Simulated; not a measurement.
# Relaxation around C on the O site in SiO₂

C on the O site in SiO₂, a crystal with space group P3₁21: neutral, in a supercell of 72 atoms. The atoms were relaxed with r²SCAN.

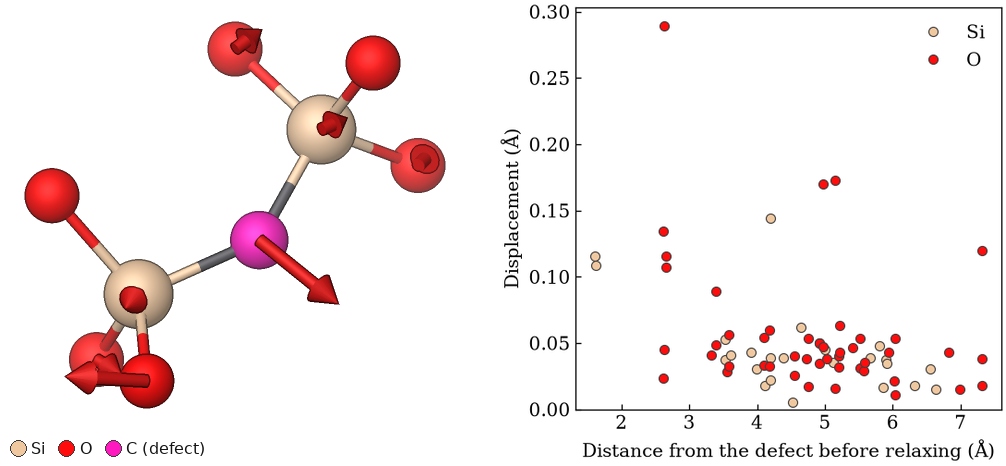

Left: the surroundings of the defect before relaxing, with arrows 4 times as long as the displacements. Right: how far each other atom moves.

The nearest neighbours of the C atom are two Si. Their distance from it grows from 1.61 to 1.82 Å on average. C itself leaves the site's centre by 0.33 Å. The largest displacement of another atom is 0.29 Å; beyond 4.9 Å, half the shortest distance between a defect and its periodic image, no atom moves by more than 0.18 Å.

Run time: 2.7 min on 4 threads of Arm Neoverse V1, shared host (relaxation of atoms, r2SCAN, Si24CO47, 72 atoms, k-mesh 1×1×1, cutoff 500 eV).
